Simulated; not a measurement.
System: Gd2CCl, space group R-3m.

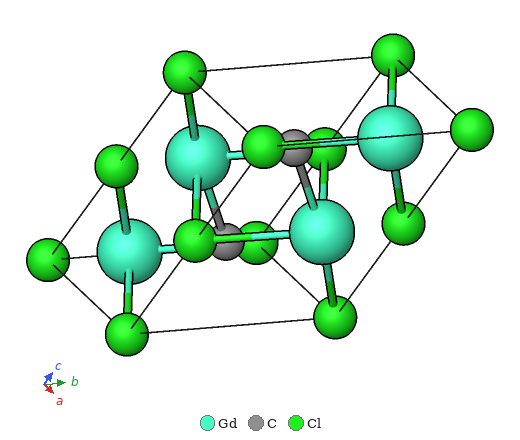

The structure (gadolinium teal, carbon grey, chlorine green). Bonds to atoms that aren't drawn are left out. Some periodic images of atoms are drawn too.

The structure is trigonal, space group R-3m (No. 166). Conventional cell: a = 3.697 Å, b = 3.697 Å, c = 20.573 Å, α = 90.00°, β = 90.00°, γ = 120.00°. Nearest to Gd lie 3 C at 2.50 Å and 3 Cl at 3.02 Å. Nearest to C lie 6 Gd at 2.50 Å. Nearest to Cl lie 6 Gd at 3.02 Å. Farther neighbours and most contacts between anions are not listed.

```
Gd C Cl
1.0
     1.84853    1.06725    6.85772
    -1.84853    1.06725    6.85772
     0.00000   -4.26901   13.71544
Gd C Cl
4 2 2
Direct
  0.77051 0.77051 0.38526
  0.77051 0.77051 0.88526
  0.22949 0.22949 0.11474
  0.22949 0.22949 0.61474
  0.50000 0.50000 0.25000
  0.50000 0.50000 0.75000
  0.00000 0.00000 0.00000
  0.00000 0.00000 0.50000
```

Computed with an electronic-structure code: PBEsol with U = 6 eV on Gd f; plane-wave spin-polarised DFT, collinear, default PAW files, self-consistent single point. Run with cutoff 420 eV, 10×10×5 k-mesh, Fermi-Dirac occupations, smearing width 0.15 eV, initial order antiferro q=(0,0,1/2) +-+-, supercell matrix ([1, 0, 0], [0, 1, 0], [0, 0, 2]), start orbitals atoms, PAW set soft 2, starting moments 7 -7 7 -7 0 0 0 0 μB. Functional: PBEsol with U = 6 eV on Gd f. The cell is a computed entry of a database, at its computed volume; whether it is the phase that this substance takes at low temperature was not checked, so the results belong to this structure alone. The 4f shell is half filled, so it carries no orbital moment to first order.

In doubt: warnings of the run leave room for a lower electronic state, so energies may not be the lowest and differences between runs may mislead.

Give the site moment at this level of theory.

By Hund's rule a half-filled 4f shell holds seven parallel spins, so Gd carries about 7 μB. Opposed moments of equal size cancel, so the cell has no net moment. Symmetry leaves 3 kinds of site among the 8 atoms, and equivalent atoms carry values of equal size. Of the site moment by atom, the largest in size is 6.97 μB, on Gd1.

Site moment by atom:

```csv
atom,site moment (μB)
Gd1,6.97
Gd2,-6.97
Gd3,6.97
Gd4,-6.97
C5,-0.05
C6,0.05
Cl7,0.00
Cl8,0.00
```

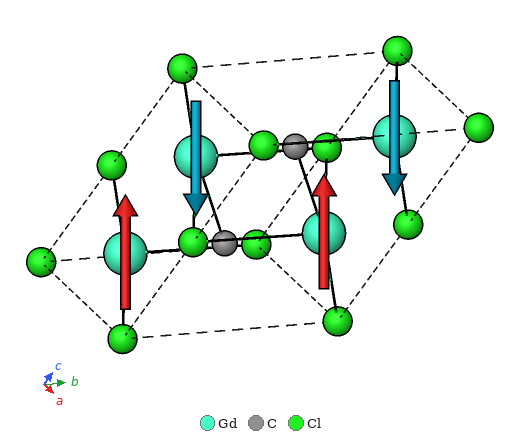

Site moment as arrows, the longest 6.97 μB. Up and down stand for the sign. Arrows give size and sign along the axis of quantisation, drawn up and down the page. The two directions have two colours.

The run (SCF, PBEsol+U, spin-polarised, Gd2CCl, 8 atoms, k-mesh 10×10×5, cutoff 420 eV) took 4 min on 4 threads of Arm Neoverse V1, shared host.

[Logs and program files are shortened in this print: banners, set-up blocks, solver, clock and traceback lines can be left out without a mark of their own.]

[Logs are printed without paths, hosts, clocks, repeated set-up lines and the standing remarks that a program may print on its own settings, such as how far it seeks lower states.]

[Hosts, paths, dates, database ids (printed as entryN), source tags and the programs' standing remarks are cut or masked in the printed files.]

[Where a cell is said to come from a database of computed structures, the database is the Materials Project.]
